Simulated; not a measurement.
**NbRu: a two-dimensional strain map**

Aim: for NbRu, strain the cell in the xy plane and along z independently.

Method: DFT r2SCAN, scalar-relativistic, plane waves, PAW.

## Step 1: The starting structure

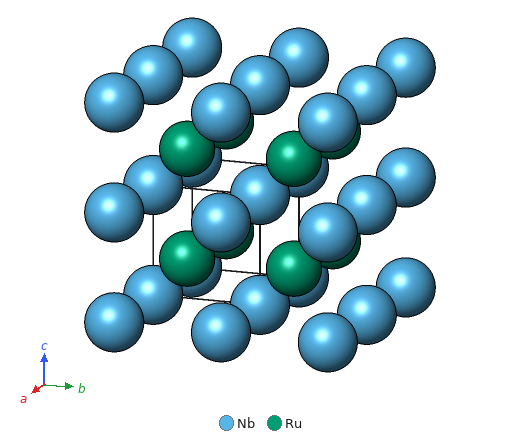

Start, viewed slightly off an axis; niobium blue, ruthenium teal. 2×2×2 cells are drawn. Atoms on the faces are drawn again on the opposite ones.

As a file:

```cif
data_structure
_symmetry_space_group_name_H-M 'Pm-3m'
_symmetry_Int_Tables_number 221
_cell_length_a 3.1840
_cell_length_b 3.1840
_cell_length_c 3.1840
_cell_angle_alpha 90.000
_cell_angle_beta 90.000
_cell_angle_gamma 90.000
_cell_volume 32.28
loop_
_atom_site_label
_atom_site_type_symbol
_atom_site_symmetry_multiplicity
_atom_site_Wyckoff_symbol
_atom_site_fract_x
_atom_site_fract_y
_atom_site_fract_z
_atom_site_occupancy
Nb1 Nb 1 a 0.00000 0.00000 0.00000 1
Ru1 Ru 1 b 0.50000 0.50000 0.50000 1
```

The cell is taken as given, not relaxed at this level.

## Step 2: Zero of energy

The reference gives a free energy of -10454.7436 eV, pressure -5.49 GPa, largest force 0.000 eV/Å and gap on the mesh none (metal). It was computed beforehand with the settings of the runs below.

## Step 3: The scan: a two-dimensional strain map

The cell is strained by p along both x and y and by q along z, with fractional coordinates fixed.

## Step 4: At p = -0.030, q = -0.030

Input file input.yaml:

```yaml
crystal:
  lattice:
    - [3.08848, 0.0, 0.0]
    - [0.0, 3.08848, 0.0]
    - [0.0, 0.0, 3.08848]
  atoms:
    - { symbol: Nb, position: [0.0, 0.0, 0.0] }
    - { symbol: Ru, position: [0.5, 0.5, 0.5] }
basis:
  ecutwfc: 500
kpoints:
  mp_grid: { grid: [16, 16, 16] }
hamiltonian:
  xc: r2scan
scf:
  occupations: { method: gaussian, width: 0.15 }
output:
  forces: true
  stress: true
  eigenvalues: true
```

Started as:

```console
dft run input.yaml --threads 1 --pin off --max-ram 2560MiB --backend cpu --events-out ev --progress --plain --runs-dir out
```

Log, cut to the lines that bear on the results:

```text
Warning: RAYON_NUM_THREADS=1 ignored (pool sized by the plan → 1); use --threads N
[...]
Pseudopotentials: kind: paw
Pseudopotential: Nb, paw, valence charge 13, recommended cutoff 500 eV (meta_gga), Nb.paw
Pseudopotential: Ru, paw, valence charge 16, recommended cutoff 500 eV (meta_gga), Ru.paw
Functional definition: r2SCAN
[...]
Crystal: 2 atoms, lattice volume = 29.460 Å³
Basis set: ecut = 500 eV, 739 PW (Γ), exchange–correlation on 96×96×96 points (64 copies of the dense FFT grid, shifted against one another)
Bands: 19, of which v1, the nominal top of the filled ones, is band 15 counted from 1 (14 counted from 0)
Symmetry: 48 space group operations
[...]
SCF converged after 8 iterations
Free energy (F): -10454.638279 eV
[...]
E sigma→0 (E₀):  -10454.622157 eV
Entropy (-TS):   -0.032245 eV (-16.122 meV/atom)
Fermi energy:    22.859534 eV
[...]
--- Forces (eV/Å), atoms counted from 1 ---
  atom   1  Nb    -0.00000000     0.00000000     0.00000000
  atom   2  Ru     0.00000000    -0.00000000     0.00000000
[...]
--- Stress (GPa, compression-positive) ---
       19.394673      -0.000000       0.000000
       -0.000000      19.394673       0.000000
        0.000000       0.000000      19.394673
  P = ⅓ Tr σ = 19.3947 GPa (193.947 kbar)
--- Band table (eV; the first three rows and the last of 165) ---
  k-point 0: bands = ["-52.6717", "-34.5643", "-21.8743", "-21.8743", "-21.8743", "-9.6793", "-9.6793", "-9.6793", "14.4821", "16.1093", "16.1093", "20.0973", "20.0973", "20.0973", "23.8176", "23.8176", "26.7718", "26.7718", "26.7718"]
[...]
```

It took 12 s on 1 thread of Arm Neoverse V1, shared host; peak memory 0.43 GiB.

## Step 5: p = -0.030, q = 0.000

input.yaml, as its differences from that of step 4:

```diff
@@ -4,3 +4,3 @@
     - [0.0, 3.08848, 0.0]
-    - [0.0, 0.0, 3.08848]
+    - [0.0, 0.0, 3.184]
   atoms:
```

Started as:

```console
dft run input.yaml --threads 1 --pin off --max-ram 2560MiB --backend cpu --events-out ev --progress --plain --runs-dir out
```

Log, cut to the lines that bear on the results:

```text
[...]
SCF converged after 8 iterations
Free energy (F): -10454.732385 eV
[...]
E sigma→0 (E₀):  -10454.717540 eV
Entropy (-TS):   -0.029689 eV (-14.844 meV/atom)
Fermi energy:    22.033288 eV
[...]
--- Forces (eV/Å), atoms counted from 1 ---
  atom   1  Nb    -0.00000000     0.00000000     0.00000000
  atom   2  Ru     0.00000000    -0.00000000    -0.00000000
[...]
--- Stress (GPa, compression-positive) ---
        8.319495      -0.000000       0.000000
       -0.000000       8.319495      -0.000000
        0.000000      -0.000000      13.541137
  P = ⅓ Tr σ = 10.0600 GPa (100.600 kbar)
--- Band table (eV; the first three rows and the last of 405) ---
  k-point 0: bands = ["-53.3966", "-35.4080", "-22.5963", "-22.5909", "-22.5909", "-10.5652", "-10.5094", "-10.5094", "13.8059", "15.5677", "15.6266", "19.3228", "19.3228", "19.6080", "22.7596", "23.2157", "25.7903", "25.8287", "25.8287"]
[...]
```

Run time: 29 s. Hardware: 1 thread of Arm Neoverse V1, shared host; peak memory 0.56 GiB.

## Step 6: p = -0.030, q = 0.030

input.yaml, as its differences from that of step 5:

```diff
@@ -4,3 +4,3 @@
     - [0.0, 3.08848, 0.0]
-    - [0.0, 0.0, 3.184]
+    - [0.0, 0.0, 3.27952]
   atoms:
```

Started as:

```console
dft run input.yaml --threads 1 --pin off --max-ram 2560MiB --backend cpu --events-out ev --progress --plain --runs-dir out
```

Log, cut to the lines that bear on the results:

```text
[...]
SCF converged after 7 iterations
Free energy (F): -10454.788143 eV
[...]
E sigma→0 (E₀):  -10454.775413 eV
Entropy (-TS):   -0.025461 eV (-12.730 meV/atom)
Fermi energy:    21.207165 eV
[...]
--- Forces (eV/Å), atoms counted from 1 ---
  atom   1  Nb    -0.00000000     0.00000000     0.00000000
  atom   2  Ru     0.00000000     0.00000000     0.00000000
[...]
--- Stress (GPa, compression-positive) ---
        0.278477       0.000000       0.000000
        0.000000       0.278477       0.000000
        0.000000       0.000000       5.663397
  P = ⅓ Tr σ = 2.0735 GPa (20.735 kbar)
--- Band table (eV; the first three rows and the last of 405) ---
  k-point 0: bands = ["-54.0736", "-36.2221", "-23.2739", "-23.2567", "-23.2567", "-11.4068", "-11.3092", "-11.3092", "13.1759", "15.0565", "15.1739", "18.6155", "18.6155", "19.1435", "21.7658", "22.5941", "24.8649", "24.9373", "24.9373"]
[...]
```

Wall time 32 s (1 thread of Arm Neoverse V1, shared host); peak memory 0.56 GiB.

## Step 7: At p = 0.000, q = -0.030

input.yaml, as its differences from that of step 6:

```diff
@@ -2,5 +2,5 @@
   lattice:
-    - [3.08848, 0.0, 0.0]
-    - [0.0, 3.08848, 0.0]
-    - [0.0, 0.0, 3.27952]
+    - [3.184, 0.0, 0.0]
+    - [0.0, 3.184, 0.0]
+    - [0.0, 0.0, 3.08848]
   atoms:
```

Started as:

```console
dft run input.yaml --threads 1 --pin off --max-ram 2560MiB --backend cpu --events-out ev --progress --plain --runs-dir out
```

Log, cut to the lines that bear on the results:

```text
[...]
SCF converged after 7 iterations
Free energy (F): -10454.762192 eV
[...]
E sigma→0 (E₀):  -10454.745485 eV
Entropy (-TS):   -0.033415 eV (-16.707 meV/atom)
Fermi energy:    21.260584 eV
[...]
--- Forces (eV/Å), atoms counted from 1 ---
  atom   1  Nb    -0.00000000     0.00000000     0.00000000
  atom   2  Ru     0.00000000     0.00000000     0.00000000
[...]
--- Stress (GPa, compression-positive) ---
        2.586820       0.000000       0.000000
        0.000000       2.586820       0.000000
        0.000000       0.000000       0.269429
  P = ⅓ Tr σ = 1.8144 GPa (18.144 kbar)
--- Band table (eV; the first three rows and the last of 405) ---
  k-point 0: bands = ["-54.1096", "-36.2223", "-23.3097", "-23.3097", "-23.2816", "-11.3680", "-11.3680", "-11.3095", "13.1565", "15.0617", "15.1244", "18.5436", "18.8467", "18.8467", "21.9652", "22.4162", "24.8765", "24.8765", "24.9056"]
[...]
```

Wall time 27 s (1 thread of Arm Neoverse V1, shared host); peak memory 0.56 GiB.

## Step 8: At p = 0.000, q = 0.030

input.yaml, as its differences from that of step 7:

```diff
@@ -4,3 +4,3 @@
     - [0.0, 3.184, 0.0]
-    - [0.0, 0.0, 3.08848]
+    - [0.0, 0.0, 3.27952]
   atoms:
```

Started as:

```console
dft run input.yaml --threads 1 --pin off --max-ram 2560MiB --backend cpu --events-out ev --progress --plain --runs-dir out
```

Log, cut to the lines that bear on the results:

```text
Warning: RAYON_NUM_THREADS=1 ignored (pool sized by the plan → 1); use --threads N
[...]
Pseudopotentials: kind: paw
Pseudopotential: Nb, paw, valence charge 13, recommended cutoff 500 eV (meta_gga), Nb.paw
Pseudopotential: Ru, paw, valence charge 16, recommended cutoff 500 eV (meta_gga), Ru.paw
Functional definition: r2SCAN
[...]
Crystal: 2 atoms, lattice volume = 33.247 Å³
[...]
--- Stress (GPa, compression-positive) ---
      -13.259156       0.000000       0.000000
        0.000000     -13.259156       0.000000
        0.000000       0.000000      -8.556184
  P = ⅓ Tr σ = -11.6915 GPa (-116.915 kbar)
--- Band table (eV; the first three rows and the last of 405) ---
  k-point 0: bands = ["-55.4707", "-37.7749", "-24.6539", "-24.6539", "-24.6460", "-12.9358", "-12.8958", "-12.8958", "11.9498", "14.1085", "14.1536", "17.3849", "17.3849", "17.6250", "20.4816", "20.8722", "23.1053", "23.1340", "23.1340"]
[...]
```

Run time: 34 s. Hardware: 1 thread of Arm Neoverse V1, shared host; peak memory 0.58 GiB.

## Step 9: p = 0.030, q = -0.030

input.yaml, as its differences from that of step 8:

```diff
@@ -2,5 +2,5 @@
   lattice:
-    - [3.184, 0.0, 0.0]
-    - [0.0, 3.184, 0.0]
-    - [0.0, 0.0, 3.27952]
+    - [3.27952, 0.0, 0.0]
+    - [0.0, 3.27952, 0.0]
+    - [0.0, 0.0, 3.08848]
   atoms:
```

Started as:

```console
dft run input.yaml --threads 1 --pin off --max-ram 2560MiB --backend cpu --events-out ev --progress --plain --runs-dir out
```

Log, cut to the lines that bear on the results:

```text
Warning: RAYON_NUM_THREADS=1 ignored (pool sized by the plan → 1); use --threads N
[...]
Pseudopotentials: kind: paw
Pseudopotential: Nb, paw, valence charge 13, recommended cutoff 500 eV (meta_gga), Nb.paw
Pseudopotential: Ru, paw, valence charge 16, recommended cutoff 500 eV (meta_gga), Ru.paw
Functional definition: r2SCAN
[...]
Crystal: 2 atoms, lattice volume = 33.217 Å³
[...]
--- Stress (GPa, compression-positive) ---
      -11.350554       0.000000       0.000000
        0.000000     -11.350554       0.000000
        0.000000       0.000000     -11.580035
  P = ⅓ Tr σ = -11.4270 GPa (-114.270 kbar)
--- Band table (eV; the first three rows and the last of 405) ---
  k-point 0: bands = ["-55.4277", "-37.7595", "-24.6315", "-24.6315", "-24.5603", "-12.9261", "-12.9261", "-12.8146", "11.9697", "14.0930", "14.2106", "17.1285", "17.7063", "17.7063", "20.2632", "21.0812", "23.1486", "23.1486", "23.1851"]
[...]
```

Wall time 28 s (1 thread of Arm Neoverse V1, shared host); peak memory 0.57 GiB.

## Step 10: At p = 0.030, q = 0.000

input.yaml, as its differences from that of step 9:

```diff
@@ -4,3 +4,3 @@
     - [0.0, 3.27952, 0.0]
-    - [0.0, 0.0, 3.08848]
+    - [0.0, 0.0, 3.184]
   atoms:
```

Started as:

```console
dft run input.yaml --threads 1 --pin off --max-ram 2560MiB --backend cpu --events-out ev --progress --plain --runs-dir out
```

Log, cut to the lines that bear on the results:

```text
Warning: RAYON_NUM_THREADS=1 ignored (pool sized by the plan → 1); use --threads N
[...]
Pseudopotentials: kind: paw
Pseudopotential: Nb, paw, valence charge 13, recommended cutoff 500 eV (meta_gga), Nb.paw
Pseudopotential: Ru, paw, valence charge 16, recommended cutoff 500 eV (meta_gga), Ru.paw
Functional definition: r2SCAN
[...]
Crystal: 2 atoms, lattice volume = 34.245 Å³
[...]
--- Stress (GPa, compression-positive) ---
      -16.261070      -0.000000       0.000000
       -0.000000     -16.261070      -0.000000
        0.000000      -0.000000     -18.642161
  P = ⅓ Tr σ = -17.0548 GPa (-170.548 kbar)
--- Band table (eV; the first three rows and the last of 405) ---
  k-point 0: bands = ["-56.1084", "-38.5136", "-25.2897", "-25.2897", "-25.2757", "-13.6646", "-13.6646", "-13.6217", "11.3901", "13.6496", "13.6974", "16.6899", "16.9473", "16.9473", "19.7671", "20.1532", "22.2860", "22.2860", "22.3063"]
[...]
```

Run time: 29 s. Hardware: 1 thread of Arm Neoverse V1, shared host; peak memory 0.58 GiB.

## Step 11: p = 0.030, q = 0.030

input.yaml, as its differences from that of step 10:

```diff
@@ -4,3 +4,3 @@
     - [0.0, 3.27952, 0.0]
-    - [0.0, 0.0, 3.184]
+    - [0.0, 0.0, 3.27952]
   atoms:
```

Started as:

```console
dft run input.yaml --threads 1 --pin off --max-ram 2560MiB --backend cpu --events-out ev --progress --plain --runs-dir out
```

Log, cut to the lines that bear on the results:

```text
[...]
SCF converged after 7 iterations
Free energy (F): -10454.476282 eV
[...]
E sigma→0 (E₀):  -10454.454911 eV
Entropy (-TS):   -0.042742 eV (-21.371 meV/atom)
Fermi energy:    18.456526 eV
[...]
--- Forces (eV/Å), atoms counted from 1 ---
  atom   1  Nb    -0.00000000     0.00000000     0.00000000
  atom   2  Ru     0.00000000     0.00000000     0.00000000
[...]
--- Stress (GPa, compression-positive) ---
      -21.743683      -0.000000       0.000000
        0.000000     -21.743683       0.000000
        0.000000       0.000000     -21.743683
  P = ⅓ Tr σ = -21.7437 GPa (-217.437 kbar)
--- Band table (eV; the first three rows and the last of 165) ---
  k-point 0: bands = ["-56.7386", "-39.2272", "-25.9119", "-25.9119", "-25.9119", "-14.3672", "-14.3672", "-14.3672", "10.8510", "13.2240", "13.2240", "16.2632", "16.2632", "16.2632", "19.2707", "19.2707", "21.4828", "21.4828", "21.4828"]
[...]
```

Wall time 15 s (1 thread of Arm Neoverse V1, shared host); peak memory 0.45 GiB.

## Step 12: At p = -0.030, q = -0.015

input.yaml, as its differences from that of step 11:

```diff
@@ -2,5 +2,5 @@
   lattice:
-    - [3.27952, 0.0, 0.0]
-    - [0.0, 3.27952, 0.0]
-    - [0.0, 0.0, 3.27952]
+    - [3.08848, 0.0, 0.0]
+    - [0.0, 3.08848, 0.0]
+    - [0.0, 0.0, 3.13624]
   atoms:
```

Started as:

```console
dft run input.yaml --threads 1 --pin off --max-ram 2560MiB --backend cpu --events-out ev --progress --plain --runs-dir out
```

Log, cut to the lines that bear on the results:

```text
[...]
SCF converged after 7 iterations
Free energy (F): -10454.689398 eV
[...]
E sigma→0 (E₀):  -10454.673585 eV
Entropy (-TS):   -0.031626 eV (-15.813 meV/atom)
Fermi energy:    22.447333 eV
[...]
--- Forces (eV/Å), atoms counted from 1 ---
  atom   1  Nb    -0.00000000     0.00000000     0.00000000
  atom   2  Ru     0.00000000    -0.00000000     0.00000000
[...]
--- Stress (GPa, compression-positive) ---
       13.525889       0.000000       0.000000
        0.000000      13.525889       0.000000
        0.000000       0.000000      16.602223
  P = ⅓ Tr σ = 14.5513 GPa (145.513 kbar)
--- Band table (eV; the first three rows and the last of 405) ---
  k-point 0: bands = ["-53.0412", "-34.9895", "-22.2433", "-22.2393", "-22.2393", "-10.1277", "-10.0979", "-10.0979", "14.1379", "15.8340", "15.8642", "19.7004", "19.7004", "19.8498", "23.2806", "23.5191", "26.2737", "26.2933", "26.2933"]
[...]
```

It took 26 s on 1 thread of Arm Neoverse V1, shared host; peak memory 0.56 GiB.

## Step 13: Point p = -0.030, q = 0.015

input.yaml, as its differences from that of step 12:

```diff
@@ -4,3 +4,3 @@
     - [0.0, 3.08848, 0.0]
-    - [0.0, 0.0, 3.13624]
+    - [0.0, 0.0, 3.23176]
   atoms:
```

Started as:

```console
dft run input.yaml --threads 1 --pin off --max-ram 2560MiB --backend cpu --events-out ev --progress --plain --runs-dir out
```

Log, cut to the lines that bear on the results:

```text
Warning: RAYON_NUM_THREADS=1 ignored (pool sized by the plan → 1); use --threads N
[...]
Pseudopotentials: kind: paw
Pseudopotential: Nb, paw, valence charge 13, recommended cutoff 500 eV (meta_gga), Nb.paw
Pseudopotential: Ru, paw, valence charge 16, recommended cutoff 500 eV (meta_gga), Ru.paw
Functional definition: r2SCAN
[...]
Crystal: 2 atoms, lattice volume = 30.827 Å³
[...]
--- Stress (GPa, compression-positive) ---
        3.910498       0.000000       0.000000
        0.000000       3.910498       0.000000
        0.000000       0.000000       9.908390
  P = ⅓ Tr σ = 5.9098 GPa (59.098 kbar)
--- Band table (eV; the first three rows and the last of 405) ---
  k-point 0: bands = ["-53.7403", "-35.8190", "-22.9389", "-22.9298", "-22.9298", "-10.9916", "-10.9133", "-10.9133", "13.4855", "15.3088", "15.3965", "18.9617", "18.9617", "19.3725", "22.2548", "22.9074", "25.3209", "25.3769", "25.3769"]
[...]
```

It took 30 s on 1 thread of Arm Neoverse V1, shared host; peak memory 0.56 GiB.

[end of part 1 of 3]
